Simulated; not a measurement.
Consider Ti2BRh6.

Space group Fm-3m. The cell comes from a database of computed structures, not from a measurement.

The calculation's input:

```
crystal:
  lattice:
    - [0.0, 3.921837094, 3.921837094]
    - [3.921837094, 0.0, 3.921837094]
    - [3.921837094, 3.921837094, 0.0]
  atoms:
    - { symbol: Ti, position: [0.25, 0.25, 0.25] }
    - { symbol: Ti, position: [0.75, 0.75, 0.75] }
    - { symbol: B, position: [0.5, 0.5, 0.5] }
    - { symbol: Rh, position: [0.75822035, 0.24177965, 0.75822035] }
    - { symbol: Rh, position: [0.75822035, 0.24177965, 0.24177965] }
    - { symbol: Rh, position: [0.75822035, 0.75822035, 0.24177965] }
    - { symbol: Rh, position: [0.24177965, 0.75822035, 0.24177965] }
    - { symbol: Rh, position: [0.24177965, 0.24177965, 0.75822035] }
    - { symbol: Rh, position: [0.24177965, 0.75822035, 0.75822035] }
basis:
  ecutwfc: 500
  fft_grid_basis: typed
kpoints:
  mp_grid: { grid: [8, 8, 8] }
hamiltonian:
  xc: r2scan
  pseudopotentials: { kind: paw }
scf:
  occupations: { method: gaussian, width: 0.05 }
output:
  forces: true
  stress: true
  eigenvalues: true
  bader: true
  write_density: true
  volumetric_format: npy
  elf: true
```

Launched as:

```sh
dft run input.yaml --threads 2 --pin off --max-ram 4096MiB --backend cpu --events-out ev --progress --plain --runs-dir out
```

The picture shows the conventional cell (a = 7.84 Å, b = 7.84 Å, c = 7.84 Å, α = 90.00°, β = 90.00°, γ = 90.00°).

These are results of DFT r2SCAN, scalar-relativistic, plane waves, PAW, not measurements.

Q: Predict the deformation density (crystal less neutral atoms): where will charge gather?

A: B–Rh (2.03 Å): Δρ is +0.12 e/Å³ at the midpoint, where it peaks: a build-up of bond charge. Rh–Rh (2.68 Å): Δρ is +0.06 e/Å³ at the midpoint. Rh–Ti (2.77 Å): Δρ is +0.03 e/Å³ at the midpoint. Over the whole cell, outside the masked cores, the largest gain, 0.12 e/Å³, lies 0.9 Å from a boron nucleus and 1.1 Å from a rhodium one, and the largest loss lies at the edge of the masked core of Rh. In all about 0.27 e an atom is rearranged against the free atoms. Bader charges: Ti +1.59, B +0.23 and Rh −0.57 e. Among metals such charges hang on how the charge between the atoms is shared out.

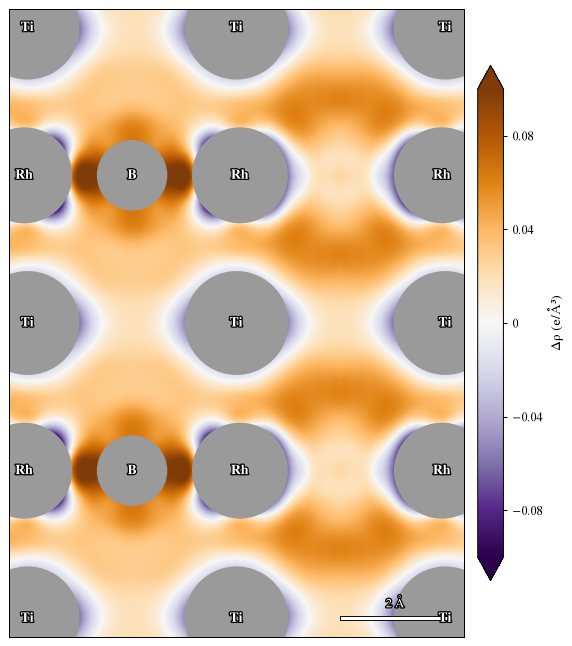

Computed deformation density: a map on the (101) plane of the conventional cell, with grey discs over the atomic cores.

Cores are masked to 1.0 Å (Ti), 0.7 Å (B) and 0.9 Å (Rh).

In a PAW calculation such maps are meaningful between the atoms, not at the nuclei.

Cost: the run behind this (9 atoms in its input) took 78 s of wall time on 2 threads of Arm Neoverse N1, with a peak memory of 0.93 GiB. The host was shared, and the program was a development build.
